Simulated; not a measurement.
# NaFeO2: parallel and opposed starts, part 2 of 2

Aim: find out whether NaFeO2 carries moments, and which collinear order costs least.

Plane-wave spin-polarised DFT; first run at PBEsol with U = 4.5 eV on Fe d; each input names its own settings.

So far, largest site moment (μB): step 2 (order 1, typed as ferro +) 3.88; step 3 (order 2, typed as antiferro q=(0,0,1/2) +−) 3.82.

The database entry behind the starting cell differs from later determinations by our own check (an axis about 1.0 % short against later determinations), so it need not match the best structure at ambient conditions.

## 4. Order 3, typed as antiferro q=(1/2,1/2,1/2) +−

Level of this step: PBEsol with U = 4.5 eV on Fe d; plane-wave spin-polarised DFT, collinear, PAW, self-consistent single point; PAW set soft_1.

A self-consistent run from these starting moments shows which magnetic state they lead to.

To compare like with like, the orbital state of the lowest run so far is carried over.

This order needs a doubled cell of 8 atoms.

This run holds the same structure in another cell (a 5.590 → 11.180 Å, b 5.590 → 10.765 Å, c 11.180 → 10.765 Å, α 31.3 → 16.1°, β 31.3 → 15.7°, γ 31.3 → 15.7°).

Contents of input.yaml:

```yaml
crystal:
  lattice:
    - [3.0187377444, 1.7428690492, 10.622712926]
    - [0.0, 1.7428690492, 10.622712926]
    - [1.5093688722, -0.8714345247, 10.622712926]
  atoms:
    - { symbol: Na, position: [0.0, 0.0, 0.0] }
    - { symbol: Na, position: [0.5, 0.0, 0.0] }
    - { symbol: Fe, position: [0.75, 0.5, 0.5], spin: 4.0 }
    - { symbol: Fe, position: [0.25, 0.5, 0.5], spin: -4.0 }
    - { symbol: O, position: [0.611, 0.778, 0.778] }
    - { symbol: O, position: [0.111, 0.778, 0.778] }
    - { symbol: O, position: [0.889, 0.222, 0.222] }
    - { symbol: O, position: [0.389, 0.222, 0.222] }
magnetization:
  spin_polarized: true
kpoints:
  mp_grid: { grid: [5, 10, 10] }
hamiltonian:
  xc: pbesol
  hubbard:
    occupation_matrices:
      a1_more:
        matrix:
          - [0.9954, 0.0, -0.0001, -0.0002, 0.0]
          - [0.0, 0.9909, 0.0, 0.0, 0.0052]
          - [-0.0001, 0.0, 0.9935, 0.0039, 0.0]
          - [-0.0002, 0.0, 0.0039, 0.9942, 0.0]
          - [0.0, 0.0052, 0.0, 0.0, 0.9934]
      a1_less:
        matrix:
          - [0.1072, 0.0, 0.0056, 0.0086, 0.0]
          - [0.0, 0.2214, 0.0, 0.0, -0.0896]
          - [0.0056, 0.0, 0.1969, -0.0969, 0.0]
          - [0.0086, 0.0, -0.0969, 0.1712, 0.0]
          - [0.0, -0.0896, 0.0, 0.0, 0.1844]
    sites:
      - { site: 2, l: d, u_eff: 4.5, starting_ns: [{ spin: up, occupation_matrix: a1_more }, { spin: down, occupation_matrix: a1_less }] }
      - { site: 3, l: d, u_eff: 4.5, starting_ns: [{ spin: up, occupation_matrix: a1_less }, { spin: down, occupation_matrix: a1_more }] }
  pseudopotentials: { kind: paw, paw: { folder: soft_1 }, xc_functional: pbe }
scf:
  occupations: { method: fermi_dirac, width: 0.05 }
  lower_state_search: "off"
checkpoint:
  write: ground.run
  compress: false
  write_wavefunctions: false
  write_every: 100000
```

Command:

```sh
dft run input.yaml --threads 4 --pin off --max-ram 8192MiB --backend cpu --events-out ev --progress --plain --runs-dir out
```

Numbers of over 12 decimals in the logs are rounded to 6 here.

What it wrote:

```text
Warning: crystal.symmetry: narrowed to the stabiliser of the occupation matrices — unitary ops 12 → 4, anti-unitary 12 → 4; lowered by the specified shells (site 2, l: d), (site 3, l: d); largest admitted image defect 4.4e-16, smallest excluded 1.8e-2 — at a splitting's scale: the group the occupation matrices' own texture admits
[...]
Crystal: 8 atoms, lattice volume = 83.833 Å³
[...]
Free energy (F): -14088.788449 eV
[...]
Internal energy: -14088.788449 eV  (E = F + TS)
E sigma→0 (E₀):  -14088.788449 eV
Entropy (-TS):   -0.000000 eV (-0.000 meV/atom)
Fermi energy:    10.517702 eV
[...]
--- Specified on-site occupations, and those of the state reported ---
  electrons in the specified blocks: 11.6970 specified, 11.6327 found
[...]
Occupation matrices written to <dir>
[key lines of the parts left out:]
SCF converged after 13 iterations
Magnetization: 0.0000 μB (37.0000 up, 37.0000 down)
```

Run time: 8.6 s. Hardware: 4 threads of Arm Neoverse V2, shared host; peak memory 1.1 GiB; 33 s of CPU time.

Site moment by atom:

| atom | site moment (μB) |
| --- | --- |
| Na1 | 0.00 |
| Na2 | 0.00 |
| Fe3 | 3.88 |
| Fe4 | -3.88 |
| O5 | -0.30 |
| O6 | 0.30 |
| O7 | -0.30 |
| O8 | 0.30 |

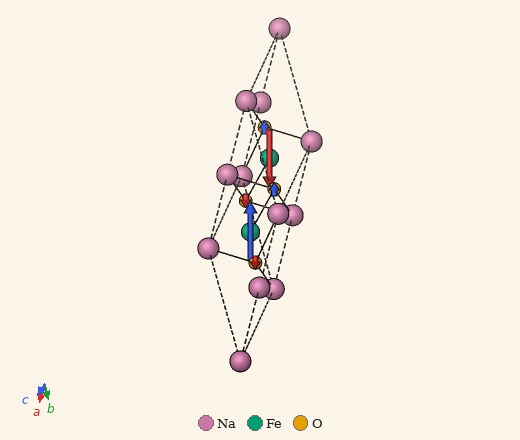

Site moment as arrows, the longest 3.88 μB. Up and down stand for the sign. Arrows give size and sign along the axis of quantisation, drawn up and down the page. Each arrow also spans its atom, so small moments look longer than they are. The two directions have two colours. Bonds to atoms that aren't drawn are left out. Some periodic images of atoms are drawn too.

The run ends antiferromagnetic, with moments up to 3.88 μB, 0.393 meV an atom below the first run in free energy.

## 5. Run 4 (antiferro q=(0,1/2,1/2) +−)

To compare like with like, the orbital state of the lowest run so far is carried over.

The cell is doubled to 8 atoms to hold this order.

This run holds the same structure in another cell (a 11.180 → 5.590 Å, b 10.765 → 11.180 Å, α 16.1 → 15.7°, β 15.7 → 27.5°, γ 15.7 → 31.3°).

input.yaml, the sections that differ from step 4:

```yaml
crystal:
  lattice:
    - [1.5093688722, 0.8714345246, 5.311356463]
    - [-3.0187377444, 1.7428690492, 10.622712926]
    - [-1.5093688722, -0.8714345247, 10.622712926]
  atoms:
    - { symbol: Na, position: [0.0, 0.0, 0.0] }
    - { symbol: Na, position: [0.0, 0.5, 0.0] }
    - { symbol: Fe, position: [0.5, 0.0, 0.5], spin: 4.0 }
    - { symbol: Fe, position: [0.5, 0.5, 0.5], spin: -4.0 }
    - { symbol: O, position: [0.778, 0.0, 0.778] }
    - { symbol: O, position: [0.778, 0.5, 0.778] }
    - { symbol: O, position: [0.222, 0.0, 0.222] }
    - { symbol: O, position: [0.222, 0.5, 0.222] }
kpoints:
  mp_grid: { grid: [10, 5, 10] }
# magnetization, hamiltonian, scf, checkpoint: as in step 4
```

What it wrote:

```text
[...]
Crystal: 8 atoms, lattice volume = 83.833 Å³
Basis set: ecut = 420 eV, 1631 PW (Γ), FFT grids on a1, a2−a3, −2a1+a3
Bands: 50, of which v1, the nominal top of the filled ones, is band 37 counted from 1 (36 counted from 0)
Symmetry: 2 space group operations
k-points: 252 of 500
[...]
Starting moments: Σ|m| = 8 μB on 2 of 8 sites
[...]
Free energy (F): -14088.987810 eV
[...]
Internal energy: -14088.987810 eV  (E = F + TS)
E sigma→0 (E₀):  -14088.987810 eV
Entropy (-TS):   -0.000000 eV (-0.000 meV/atom)
Fermi energy:    10.564636 eV
[...]
--- Specified on-site occupations, and those of the state reported ---
  electrons in the specified blocks: 11.6970 specified, 11.6970 found
[...]
Occupation matrices written to <dir>
[key lines of the parts left out:]
SCF converged after 16 iterations
Magnetization: 0.0000 μB (37.0000 up, 37.0000 down)
```

The job ended after 22 s (4 threads; peak memory 1.6 GiB; 88 s of CPU time).

The run ends antiferromagnetic, with moments up to 3.82 μB, 25.3 meV an atom below the first run in free energy.

## 6. Start 5: ferro +

The same order again, its shells started from the orbital state of the lowest run.

Contents of input.yaml:

```yaml
crystal:
  lattice:
    - [1.5093688722, 0.8714345246, 5.311356463]
    - [-1.5093688722, 0.8714345246, 5.311356463]
    - [0.0, -1.7428690493, 5.311356463]
  atoms:
    - { symbol: Na, position: [0.0, 0.0, 0.0] }
    - { symbol: Fe, position: [0.5, 0.5, 0.5], spin: 4.0 }
    - { symbol: O, position: [0.778, 0.778, 0.778] }
    - { symbol: O, position: [0.222, 0.222, 0.222] }
magnetization:
  spin_polarized: true
kpoints:
  mp_grid: { grid: [10, 10, 10] }
hamiltonian:
  xc: pbesol
  hubbard:
    occupation_matrices:
      a1_more:
        matrix:
          - [0.9954, 0.0, -0.0001, -0.0002, 0.0]
          - [0.0, 0.9909, 0.0, 0.0, 0.0052]
          - [-0.0001, 0.0, 0.9935, 0.0039, 0.0]
          - [-0.0002, 0.0, 0.0039, 0.9942, 0.0]
          - [0.0, 0.0052, 0.0, 0.0, 0.9934]
      a1_less:
        matrix:
          - [0.1072, 0.0, 0.0056, 0.0086, 0.0]
          - [0.0, 0.2214, 0.0, 0.0, -0.0896]
          - [0.0056, 0.0, 0.1969, -0.0969, 0.0]
          - [0.0086, 0.0, -0.0969, 0.1712, 0.0]
          - [0.0, -0.0896, 0.0, 0.0, 0.1844]
    sites:
      - { site: 1, l: d, u_eff: 4.5, starting_ns: [{ spin: up, occupation_matrix: a1_more }, { spin: down, occupation_matrix: a1_less }] }
  pseudopotentials: { kind: paw, paw: { folder: soft_1 }, xc_functional: pbe }
scf:
  occupations: { method: fermi_dirac, width: 0.05 }
  lower_state_search: "off"
checkpoint:
  write: ground.run
  compress: false
  write_wavefunctions: false
  write_every: 100000
```

What it wrote:

```text
[...]
Crystal: 4 atoms, lattice volume = 41.917 Å³
Basis set: ecut = 420 eV, 803 PW (Γ), FFT grids on a1−a3, a2−a3, a3
Bands: 25, of which v1, the nominal top of the filled ones, is band 19 counted from 1 (18 counted from 0)
Symmetry: 4 space group operations
k-points: 282 of 1000
[...]
Starting moments: Σ|m| = 4 μB on 1 of 4 sites
[...]
Free energy (F): -7044.392653 eV
[...]
Internal energy: -7044.392652 eV  (E = F + TS)
E sigma→0 (E₀):  -7044.392652 eV
Entropy (-TS):   -0.000000 eV (-0.000 meV/atom)
Fermi energy:    10.514113 eV
[...]
--- Specified on-site occupations, and those of the state reported ---
  electrons in the specified blocks: 5.8485 specified, 5.8160 found
[...]
Occupation matrices written to <dir>
[key lines of the parts left out:]
SCF converged after 14 iterations
Magnetization: 5.0000 μB (21.0000 up, 16.0000 down)
```

It took 9.4 s on 4 threads; peak memory 0.76 GiB.

The run ends ferromagnetic, with moments up to 3.88 μB.

It ends on the same state as the earlier run of this order.

## 7. The states side by side

Lowest of the starts tried; no proof of the ground state. Ranking, by row:

| typed order | final state | order kept | energy over the lowest (meV an atom) | energy (meV a magnetic atom) | largest moment (μB) | net moment (μB a cell) | atoms |
| --- | --- | --- | --- | --- | --- | --- | --- |
| antiferro q=(0,0,1/2) +- | antiferromagnetic | yes | 0 | 0 | 3.822 | 0 | 8 |
| antiferro q=(0,1/2,1/2) +- | antiferromagnetic | yes | 0.195 | 0.781 | 3.822 | 0 | 8 |
| antiferro q=(1/2,1/2,1/2) +- | antiferromagnetic | yes | 25.12 | 100.5 | 3.882 | 0 | 8 |
| ferro + | ferromagnetic | yes | 25.51 | 102 | 3.883 | 5 | 4 |

## 8. Do the couplings give these energies?

Couplings from a run on the lowest state (constrained moments), the nearest shells, then any above a tenth of the largest J:

| pair | distance (Å) | mean J (meV) | range within the shell (meV) |
| --- | --- | --- | --- |
| Fe–Fe | 3.02 | -11.4 | 0.19 |
| Fe–Fe | 5.23 | -0.610 | 0.23 |
| Fe–Fe | 5.59 | 0.00427 | 0 |
| Fe–Fe | 6.04 | -0.799 | 0.026 |
| Fe–Fe | 6.35 | -0.0718 | 0 |
| Fe–Fe | 7.03 | -0.0194 | 0 |
| Fe–Fe | 7.99 | 3.5e-4 | 0.040 |
| Fe–Fe | 8.23 | -0.00604 | 0 |

With E = −Σ J e·e over ordered pairs, summed pair by pair out to 11.58 Å, the orders cost (meV a magnetic atom):

```
                 typed order  self-consistent  from the couplings
    antiferro q=(0,0,1/2) +-              0.0                 0.0
  antiferro q=(0,1/2,1/2) +-              0.8                 0.7
antiferro q=(1/2,1/2,1/2) +-            100.5                96.0
                     ferro +            102.0                97.5
```

## 9. What came out

| Property | Result |
| --- | --- |
| lowest state found | antiferromagnetic (typed antiferro q=(0,0,1/2) +−) |
| largest site moment in that state | 3.82 μB |
| net moment a cell in that state | 0 μB |
| next state | antiferromagnetic, 0.781 meV a magnetic atom higher |

What this shows: Of the runs that finished, the antiferromagnetic state from the start «antiferro q=(0,0,1/2) +−» lies lowest, with moments up to 3.82 μB, 0.78 meV a magnetic atom below the next, another antiferromagnetic state. The two lowest states lie so close that the mesh, the functional or spin–orbit coupling could swap them. The moments on Fe change by no more than 2 % between the orders, so they keep their size. A coupling run on the lowest state with moments reads a negative rotation (-24 meV a cell at q = (0.30, -0.30, 0.00) of its cell, a point of a coarse mesh), so another order, collinear or not, may lie lower; for orders in the ranking the self-consistent energies outweigh this reading. The couplings rank the orders as the self-consistent runs do; the largest miss is 4.54 meV, on an order at 102 meV.

What this leaves open: Only 4 distinct end states were reached, which is no proof of the ground state: further patterns and wavevectors are not in the ranking. The cell is a database entry; whether it is the phase that this substance takes at low temperature was not checked, so the results belong to this structure alone. The program's own search for lower states was off in the run that this rests on.

[Logs and program files are shortened in this print: banners, set-up blocks, solver, clock and traceback lines can be left out without a mark of their own.]

[Logs are printed without paths, hosts, clocks, repeated set-up lines and the standing remarks that a program may print on its own settings, such as how far it seeks lower states.]

[Hosts, paths, dates, database ids (printed as entryN), source tags and the programs' standing remarks are cut or masked in the printed files.]

[Where a cell is said to come from a database of computed structures, the database is the Materials Project.]
